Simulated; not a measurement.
## Geometry relaxation of GeSiH3F3

System: GeSiH3F3.
Method: RKS PBE0-D4/def2-TZVP.

The geometry is a transition state displaced along its imaginary mode. The reaction was set up to form Ge1–F3 and to break Ge1–Si2 and Si2–F3 (atoms counted from 1 in the order of the input); sticks are drawn by distance alone. Figures and captions count atoms from 1; the log counts them from 0 in places.

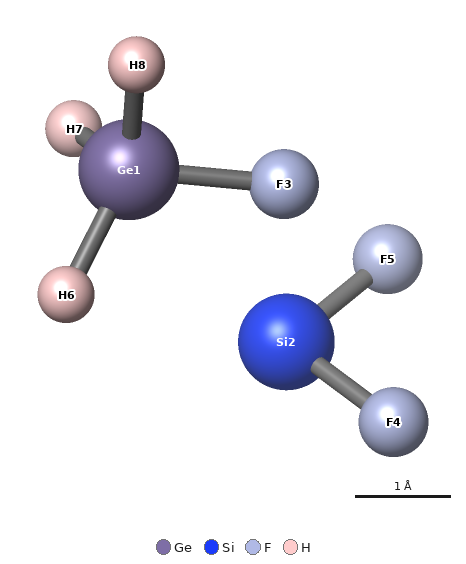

Fig. 1: The structure as given in the input (ball-and-stick view, seen at a tilt; atoms are numbered from 1 in the order of the input). Sticks mark near contacts. Bond lengths as drawn: F–Ge 1.65 Å, F–Si 1.64 to 1.70 Å and Ge–H 1.51 to 1.55 Å.

The input
```yaml
crystal:
  periodic: [false, false, false]
  atoms:
    - {symbol: Ge, position_ang: [0.162480, -0.845910, 1.020084]}
    - {symbol: Si, position_ang: [-0.591305, 1.373562, -0.871311]}
    - {symbol: F, position_ang: [0.600470, -0.529604, -0.540439]}
    - {symbol: F, position_ang: [-1.199877, 0.718206, -2.317809]}
    - {symbol: F, position_ang: [0.752331, 2.089671, -1.491974]}
    - {symbol: H, position_ang: [-1.368954, -1.038909, 1.175958]}
    - {symbol: H, position_ang: [0.658284, 0.335223, 1.877259]}
    - {symbol: H, position_ang: [0.986670, -2.102240, 1.148234]}
basis:
  gaussian: {orbitals: def2-TZVP}
hamiltonian: {xc: pbe0, dispersion: d4}
relax: {f_tol: 0.005, max_steps: 200}
```

Machine: 8 threads of Arm Neoverse V1, 23 GiB of memory available, shared host.

Launched with:
```bash
dft run in.yaml --threads 8 --pin off --events-out ev --progress --plain --max-ram 19148MiB
```

The program's output
```
Functional definition: PBE0
  name "PBE0"
  cite "Adamo & Barone, J. Chem. Phys. 110, 6158 (1999) doi:10.1063/1.478522"
  cite "Perdew, Burke & Ernzerhof, Phys. Rev. Lett. 77, 3865 (1996) doi:10.1103/PhysRevLett.77.3865"
  parent pbe
  parameter a = 0.25
  parameter kappa = 0.804
  parameter beta = 0.06672455060314922
  exchange = (1 - a)*pbe_x(kappa = kappa, mu = beta*pi^2/3) + a*exact_x
  correlation = pbe_c(beta = beta)
1269 factors; their error is unknown
mean field evaluation 1: about -72578.9668 eV, gradient 5.7e1 eV
mean field evaluation 2: about -72569.6092 eV, gradient 1.0e2 eV
mean field evaluation 4: about -72583.3297 eV, gradient 3.3e0 eV
mean field evaluation 8: about -72583.3425 eV, gradient 3.7e-2 eV
mean field evaluation 16: about -72583.6777 eV, gradient 8.0e-5 eV
mean field -72583.67766819 eV, -2667.4009553222 hartree, gradient 8.0e-5 eV, S^2 0.000000; 0 other end points of the search recorded, 0 dependent functions left out
the calculation of the forces begins
reference -72583.67769662 eV, -2667.4009563671 hartree; 38, 38 occupied and 158, 158 virtual orbitals, 1269 factors
relax step   1: F+E_penalty+E_count = -72583.82156241 eV  Δ(F+E_penalty+E_count) = +0.000e0 eV  max|allowed force component| = 4.357e0 eV/Å  Δτ_max = 0.0000 Å  (25 SCF iters, accepted)
these checks for a lower state are left out or cut short: starts, cluster_reference, orbital_swaps, neighbouring_geometries, increment
1269 factors; their error is unknown
mean field -72584.12747987 eV, -2667.4174855966 hartree, gradient 1.1e-5 eV, S^2 0.000000; 0 other end points of the search recorded, 0 dependent functions left out
the calculation of the forces begins
reference -72584.12750927 eV, -2667.4174866769 hartree; 38, 38 occupied and 158, 158 virtual orbitals, 1269 factors
relax step   2: F+E_penalty+E_count = -72584.26590108 eV  Δ(F+E_penalty+E_count) = -4.443e-1 eV  max|allowed force component| = 1.673e0 eV/Å  Δτ_max = 0.1934 Å  (36 SCF iters, accepted)
these checks for a lower state are left out or cut short: starts, cluster_reference, orbital_swaps, neighbouring_geometries, increment
1269 factors; their error is unknown
mean field -72584.23515688 eV, -2667.4214426536 hartree, gradient 2.5e-5 eV, S^2 0.000000; 0 other end points of the search recorded, 0 dependent functions left out
the calculation of the forces begins
reference -72584.23518713 eV, -2667.4214437654 hartree; 38, 38 occupied and 158, 158 virtual orbitals, 1269 factors
relax step   3: F+E_penalty+E_count = -72584.37027723 eV  Δ(F+E_penalty+E_count) = -1.044e-1 eV  max|allowed force component| = 2.889e-1 eV/Å  Δτ_max = 0.1144 Å  (29 SCF iters, accepted)
these checks for a lower state are left out or cut short: starts, cluster_reference, orbital_swaps, neighbouring_geometries, increment
1269 factors; their error is unknown
mean field evaluation 32: about -72583.8942 eV, gradient 2.0e0 eV
mean field -72584.23993036 eV, -2667.4216180760 hartree, gradient 1.2e-5 eV, S^2 0.000000; 0 other end points of the search recorded, 0 dependent functions left out
the calculation of the forces begins
reference -72584.23996070 eV, -2667.4216191907 hartree; 38, 38 occupied and 158, 158 virtual orbitals, 1269 factors
relax step   4: F+E_penalty+E_count = -72584.37526586 eV  Δ(F+E_penalty+E_count) = -4.989e-3 eV  max|allowed force component| = 5.678e-2 eV/Å  Δτ_max = 0.0433 Å  (30 SCF iters, accepted)
these checks for a lower state are left out or cut short: starts, cluster_reference, orbital_swaps, neighbouring_geometries, increment
1269 factors; their error is unknown
mean field -72584.24107756 eV, -2667.4216602346 hartree, gradient 1.1e-5 eV, S^2 0.000000; 0 other end points of the search recorded, 0 dependent functions left out
the calculation of the forces begins
reference -72584.24110802 eV, -2667.4216613542 hartree; 38, 38 occupied and 158, 158 virtual orbitals, 1269 factors
relax step   5: F+E_penalty+E_count = -72584.37595268 eV  Δ(F+E_penalty+E_count) = -6.868e-4 eV  max|allowed force component| = 3.835e-2 eV/Å  Δτ_max = 0.0138 Å  (30 SCF iters, accepted)
these checks for a lower state are left out or cut short: starts, cluster_reference, orbital_swaps, neighbouring_geometries, increment
1269 factors; their error is unknown
mean field -72584.24151427 eV, -2667.4216762834 hartree, gradient 1.1e-5 eV, S^2 0.000000; 0 other end points of the search recorded, 0 dependent functions left out
the calculation of the forces begins
reference -72584.24154479 eV, -2667.4216774051 hartree; 38, 38 occupied and 158, 158 virtual orbitals, 1269 factors
relax step   6: F+E_penalty+E_count = -72584.37629882 eV  Δ(F+E_penalty+E_count) = -3.461e-4 eV  max|allowed force component| = 1.652e-2 eV/Å  Δτ_max = 0.0107 Å  (31 SCF iters, accepted)
these checks for a lower state are left out or cut short: starts, cluster_reference, orbital_swaps, neighbouring_geometries, increment
1269 factors; their error is unknown
mean field -72584.24204117 eV, -2667.4216956465 hartree, gradient 1.1e-5 eV, S^2 0.000000; 0 other end points of the search recorded, 0 dependent functions left out
the calculation of the forces begins
reference -72584.24207181 eV, -2667.4216967726 hartree; 38, 38 occupied and 158, 158 virtual orbitals, 1269 factors
relax step   7: F+E_penalty+E_count = -72584.37657620 eV  Δ(F+E_penalty+E_count) = -2.774e-4 eV  max|allowed force component| = 1.852e-2 eV/Å  Δτ_max = 0.0228 Å  (30 SCF iters, accepted)
these checks for a lower state are left out or cut short: starts, cluster_reference, orbital_swaps, neighbouring_geometries, increment
1269 factors; their error is unknown
mean field evaluation 64: about -72584.2422 eV, gradient 7.8e-4 eV
mean field -72584.24224602 eV, -2667.4217031746 hartree, gradient 1.1e-5 eV, S^2 0.000000; 0 other end points of the search recorded, 0 dependent functions left out
the calculation of the forces begins
reference -72584.24227671 eV, -2667.4217043027 hartree; 38, 38 occupied and 158, 158 virtual orbitals, 1269 factors
relax step   8: F+E_penalty+E_count = -72584.37662262 eV  Δ(F+E_penalty+E_count) = -4.642e-5 eV  max|allowed force component| = 6.296e-3 eV/Å  Δτ_max = 0.0094 Å  (31 SCF iters, accepted)
these checks for a lower state are left out or cut short: starts, cluster_reference, orbital_swaps, neighbouring_geometries, increment
1269 factors; their error is unknown
mean field -72584.24236323 eV, -2667.4217074821 hartree, gradient 1.7e-5 eV, S^2 0.000000; 0 other end points of the search recorded, 0 dependent functions left out
the calculation of the forces begins
reference -72584.24239393 eV, -2667.4217086105 hartree; 38, 38 occupied and 158, 158 virtual orbitals, 1269 factors
relax step   9: F+E_penalty+E_count = -72584.37661577 eV  Δ(F+E_penalty+E_count) = +6.842e-6 eV  max|allowed force component| = 1.548e-2 eV/Å  Δτ_max = 0.0041 Å  (24 SCF iters, rejected (line search))
these checks for a lower state are left out or cut short: starts, cluster_reference, orbital_swaps, neighbouring_geometries, increment
1269 factors; their error is unknown
mean field -72584.24231042 eV, -2667.4217055413 hartree, gradient 8.7e-6 eV, S^2 0.000000; 0 other end points of the search recorded, 0 dependent functions left out
the calculation of the forces begins
reference -72584.24234112 eV, -2667.4217066697 hartree; 38, 38 occupied and 158, 158 virtual orbitals, 1269 factors
relax step  10: F+E_penalty+E_count = -72584.37663642 eV  Δ(F+E_penalty+E_count) = -1.380e-5 eV  max|allowed force component| = 2.360e-3 eV/Å  Δτ_max = 0.0020 Å  (25 SCF iters, accepted)
these checks for a lower state are left out or cut short: starts, cluster_reference, orbital_swaps, neighbouring_geometries, increment
1269 factors; their error is unknown
mean field -72584.24249024 eV, -2667.4217121497 hartree, gradient 1.1e-5 eV, S^2 0.000000; 0 other end points of the search recorded, 0 dependent functions left out
the calculation of the forces begins
reference -72584.24252098 eV, -2667.4217132793 hartree; 38, 38 occupied and 158, 158 virtual orbitals, 1269 factors
relax step  11: F+E_penalty+E_count = -72584.37664697 eV  Δ(F+E_penalty+E_count) = -1.055e-5 eV  max|allowed force component| = 2.559e-3 eV/Å  Δτ_max = 0.0053 Å  (32 SCF iters, accepted)
1269 factors; their error is unknown
mean field evaluation 96: about -72584.2425 eV, gradient 1.8e-1 eV
```

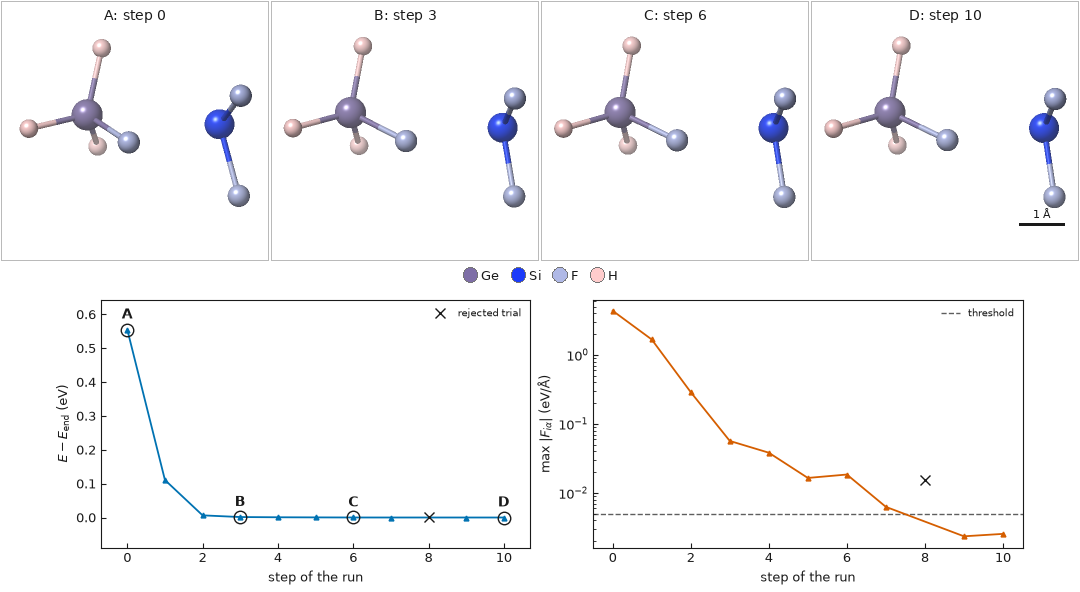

Fig. 2: Frames of the relaxation (ball-and-stick view, seen at a tilt) above the curves, on which the letters mark them (the first geometry is step 0 here and step 1 in the log).

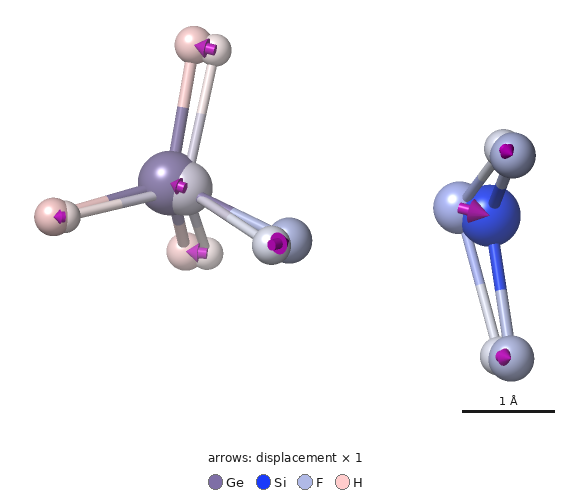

Fig. 3: Start (faint) and end (solid) with the displacements as pink arrows, at true length (ball-and-stick view, seen at a tilt). The two geometries are laid on each other by the best rigid fit. After 10 geometry steps the energy has fallen by 0.555 eV. Largest force component: 4.4 eV/Å at the start, 0.0026 eV/Å at the end. The line search rejected the trial step at point 8 (counted from 0) and went back. Si2 moves most after the best rigid fit: 0.35 Å. By element the largest moves are Si 0.35 Å, F 0.30 Å, H 0.25 Å, Ge 0.18 Å. Among the contacts that change: Ge1–F3 1.651 → 1.782 Å, Si2–F4 1.701 → 1.609 Å, Si2–F5 1.644 → 1.610 Å, Ge1–H6 1.551 → 1.528 Å. Among the angles that change: F3–Ge1–H8 95.4° → 103.0°, F3–Ge1–H6 112.4° → 105.0°, H6–Ge1–H7 110.9° → 114.0°. (Atoms are counted from 1 in the order of the input.)

```
mean field -72584.24249024 eV, -2667.4217121497 hartree, gradient 1.6e-5 eV, S^2 0.000000; 1 other end points of the search recorded, 0 dependent functions left out
the calculation of the forces begins
reference -72584.24252098 eV, -2667.4217132793 hartree; 38, 38 occupied and 158, 158 virtual orbitals, 1269 factors
Total energy: -72584.37667771 eV, -2667.4266434483 hartree
Atom 0 at     0.186117    -0.938887     1.177591 Å, force    -0.000737     0.001095    -0.002330 eV/Å
Atom 1 at    -0.650852     1.576569    -1.153654 Å, force     0.000538    -0.000163    -0.000861 eV/Å
Atom 2 at     0.379596    -0.336816    -0.488062 Å, force    -0.000624    -0.000404     0.002559 eV/Å
Atom 3 at    -1.144326     0.798154    -2.472668 Å, force     0.000834     0.000738     0.000882 eV/Å
Atom 4 at     0.779920     2.120104    -1.651727 Å, force    -0.001114    -0.000895     0.000069 eV/Å
Atom 5 at    -1.309953    -1.208143     1.328726 Å, force     0.000004    -0.000426    -0.000266 eV/Å
Atom 6 at     0.708516     0.187103     2.067957 Å, force     0.000648     0.000158    -0.000121 eV/Å
Atom 7 at     1.051082    -2.198085     1.191839 Å, force     0.000452    -0.000103     0.000070 eV/Å
Dipole moment:     0.004735    -0.490352     0.856241 e Å
```

Trajectory as extended XYZ (Å, eV, eV/Å), 11 frames, from step=1 to step=11
```
8
Properties=species:S:1:pos:R:3:forces:R:3 step=1 energy=-72583.82156
Ge    0.1625   -0.8459    1.0201   -1.1315  -0.8278   4.3570
Si   -0.5913    1.3736   -0.8713    0.2402  -0.1423  -2.8822
F     0.6005   -0.5296   -0.5404    0.7353   1.2245  -4.2182
F    -1.1999    0.7182   -2.3178    0.6708   0.8306   1.9712
F     0.7523    2.0897   -1.4920   -0.9519  -0.4364   0.5807
H    -1.3690   -1.0389    1.1760    0.3527   0.0005  -0.1849
H     0.6583    0.3352    1.8773   -0.0311  -0.1575  -0.0556
H     0.9867   -2.1022    1.1482    0.1155  -0.4916   0.4319
8
Properties=species:S:1:pos:R:3:forces:R:3 step=2 energy=-72584.26590
Ge    0.1985   -0.9109    1.0961   -0.3175  -0.3862   1.5658
Si   -0.6308    1.4906   -1.0201    0.1277  -0.2935  -1.6731
F     0.4961   -0.4405   -0.5393    0.1870   0.4207  -1.3006
F    -1.1904    0.7806   -2.4197    0.4776   0.6335   1.2972
F     0.7533    2.1431   -1.5841   -0.6154  -0.2897   0.2937
H    -1.3136   -1.1150    1.2410    0.0490  -0.0347  -0.0982
H     0.6818    0.2520    1.9709    0.0674  -0.0639  -0.0681
H     1.0053   -2.1999    1.2554    0.0241   0.0138  -0.0166
8
Properties=species:S:1:pos:R:3:forces:R:3 step=3 energy=-72584.37028
Ge    0.1967   -0.9400    1.1632   -0.0843   0.0068   0.1269
Si   -0.6545    1.5478   -1.1163    0.0553  -0.0268  -0.2889
F     0.4088   -0.3812   -0.5102    0.0788  -0.0015  -0.1294
F    -1.1642    0.8231   -2.4688    0.0700   0.0836   0.2235
F     0.7604    2.1334   -1.6261   -0.1208  -0.0586   0.0716
H    -1.3094   -1.1800    1.2713    0.0299  -0.0095   0.0612
H     0.7232    0.2097    2.0225   -0.0255  -0.0210   0.0066
H     1.0391   -2.2128    1.2644   -0.0035   0.0272  -0.0715
8
Properties=species:S:1:pos:R:3:forces:R:3 step=4 energy=-72584.37527
Ge    0.1865   -0.9324    1.1619    0.0351  -0.0166  -0.0173
Si   -0.6522    1.5566   -1.1209    0.0568  -0.0372  -0.0249
F     0.4200   -0.3739   -0.5148   -0.0420   0.0193   0.0391
F    -1.1528    0.8031   -2.4498   -0.0368  -0.0059  -0.0126
F     0.7655    2.1226   -1.6285    0.0006   0.0271   0.0170
H    -1.3142   -1.1847    1.2966    0.0021   0.0050  -0.0051
H     0.7088    0.2090    2.0326   -0.0067  -0.0010   0.0051
H     1.0385   -2.2003    1.2229   -0.0092   0.0094  -0.0014
8
Properties=species:S:1:pos:R:3:forces:R:3 step=5 energy=-72584.37595
Ge    0.1885   -0.9365    1.1684    0.0025   0.0065  -0.0238
Si   -0.6469    1.5545   -1.1305   -0.0084   0.0204   0.0384
F     0.4097   -0.3683   -0.5077   -0.0092  -0.0009   0.0263
F    -1.1536    0.8097   -2.4613   -0.0166  -0.0332  -0.0337
F     0.7656    2.1312   -1.6393    0.0286   0.0025   0.0016
H    -1.3113   -1.1897    1.3070   -0.0045  -0.0045  -0.0039
H     0.7069    0.2029    2.0436    0.0083  -0.0024   0.0010
H     1.0412   -2.2039    1.2197   -0.0007   0.0115  -0.0058
8
Properties=species:S:1:pos:R:3:forces:R:3 step=6 energy=-72584.37630
Ge    0.1876   -0.9361    1.1700    0.0025   0.0025  -0.0165
Si   -0.6484    1.5590   -1.1342   -0.0019   0.0028   0.0015
F     0.4026   -0.3612   -0.5039   -0.0050   0.0039   0.0150
F    -1.1518    0.8052   -2.4630   -0.0024  -0.0087  -0.0023
F     0.7693    2.1277   -1.6397    0.0082  -0.0021   0.0030
H    -1.3117   -1.1928    1.3086   -0.0015  -0.0012   0.0033
H     0.7094    0.1996    2.0482   -0.0002  -0.0003   0.0010
H     1.0432   -2.2013    1.2139    0.0003   0.0031  -0.0050
8
Properties=species:S:1:pos:R:3:forces:R:3 step=7 energy=-72584.37658
Ge    0.1865   -0.9366    1.1733    0.0004   0.0036  -0.0083
Si   -0.6502    1.5681   -1.1438    0.0040  -0.0101  -0.0185
F     0.3890   -0.3449   -0.4958   -0.0022   0.0004   0.0110
F    -1.1473    0.7971   -2.4664    0.0090   0.0127   0.0156
F     0.7766    2.1211   -1.6434   -0.0106  -0.0041  -0.0004
H    -1.3112   -1.1994    1.3184   -0.0004  -0.0024   0.0024
H     0.7091    0.1929    2.0591    0.0002  -0.0002   0.0001
H     1.0476   -2.1983    1.1986   -0.0004   0.0001  -0.0018
8
Properties=species:S:1:pos:R:3:forces:R:3 step=8 energy=-72584.37662
Ge    0.1855   -0.9368    1.1755    0.0042  -0.0027  -0.0034
Si   -0.6498    1.5714   -1.1487   -0.0025   0.0000  -0.0015
F     0.3832   -0.3388   -0.4915   -0.0012  -0.0001   0.0025
F    -1.1455    0.7962   -2.4690    0.0063   0.0049   0.0033
F     0.7790    2.1197   -1.6471   -0.0041  -0.0032  -0.0035
H    -1.3111   -1.2047    1.3239    0.0006   0.0022   0.0016
H     0.7095    0.1899    2.0641   -0.0035   0.0004   0.0003
H     1.0492   -2.1968    1.1928    0.0002  -0.0015   0.0006
8
Properties=species:S:1:pos:R:3:forces:R:3 step=9 energy=-72584.37662 accepted=F
Ge    0.1859   -0.9381    1.1768    0.0064  -0.0001  -0.0155
Si   -0.6513    1.5745   -1.1508    0.0074  -0.0071  -0.0068
F     0.3844   -0.3413   -0.4904   -0.0065   0.0044   0.0094
F    -1.1454    0.7982   -2.4709    0.0022   0.0046   0.0050
F     0.7781    2.1215   -1.6493   -0.0065  -0.0018   0.0011
H    -1.3108   -1.2055    1.3247    0.0005   0.0022   0.0027
H     0.7100    0.1890    2.0648   -0.0038   0.0004   0.0013
H     1.0493   -2.1983    1.1951    0.0003  -0.0027   0.0027
8
Properties=species:S:1:pos:R:3:forces:R:3 step=10 energy=-72584.37664
Ge    0.1861   -0.9377    1.1758   -0.0009   0.0016  -0.0009
Si   -0.6504    1.5729   -1.1498   -0.0009   0.0002   0.0021
F     0.3827   -0.3387   -0.4908   -0.0005  -0.0007   0.0024
F    -1.1450    0.7969   -2.4697    0.0014   0.0011  -0.0016
F     0.7790    2.1197   -1.6482   -0.0003  -0.0002  -0.0024
H    -1.3105   -1.2047    1.3251    0.0001  -0.0015   0.0000
H     0.7085    0.1894    2.0647    0.0011  -0.0004   0.0003
H     1.0498   -2.1977    1.1929    0.0000   0.0000   0.0001
8
Properties=species:S:1:pos:R:3:forces:R:3 step=11 energy=-72584.37665
Ge    0.1861   -0.9389    1.1776   -0.0007   0.0011  -0.0023
Si   -0.6509    1.5766   -1.1537    0.0005  -0.0002  -0.0009
F     0.3796   -0.3368   -0.4881   -0.0006  -0.0004   0.0026
F    -1.1443    0.7982   -2.4727    0.0008   0.0007   0.0009
F     0.7799    2.1201   -1.6517   -0.0011  -0.0009   0.0001
H    -1.3100   -1.2081    1.3287    0.0000  -0.0004  -0.0003
H     0.7085    0.1871    2.0680    0.0006   0.0002  -0.0001
H     1.0511   -2.1981    1.1918    0.0005  -0.0001   0.0001
```

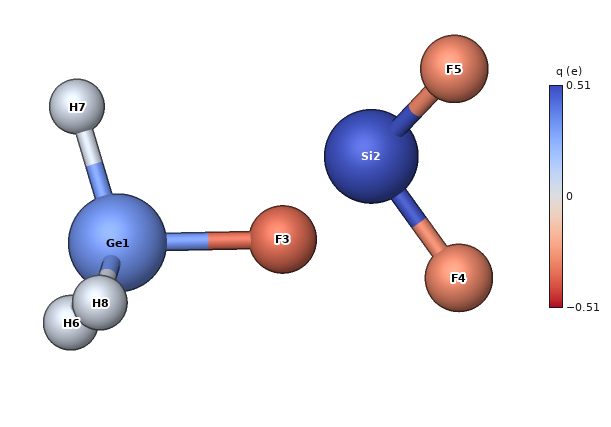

Fig. 4: Mulliken charges, as the colour of each atom (ball-and-stick view, seen at a tilt; atoms are numbered from 1 in the order of the input; Mulliken charges depend strongly on the basis). By element: Ge +0.33, Si +0.49, F −0.35 to −0.29 and H +0.04 e.

Results in brief

- outcome: converged
- total energy: −72584.3767 eV
- mean-field energy: −72584.2425 eV
- dispersion energy: −0.1342 eV
- SCF solution under orbital rotations: stable
- largest force (length of the vector) at the end: 0.003 eV/Å
- dipole moment: 4.74 D
- wall time: 22 s (CPU time 2.6 min)
- peak memory: 0.58 GiB
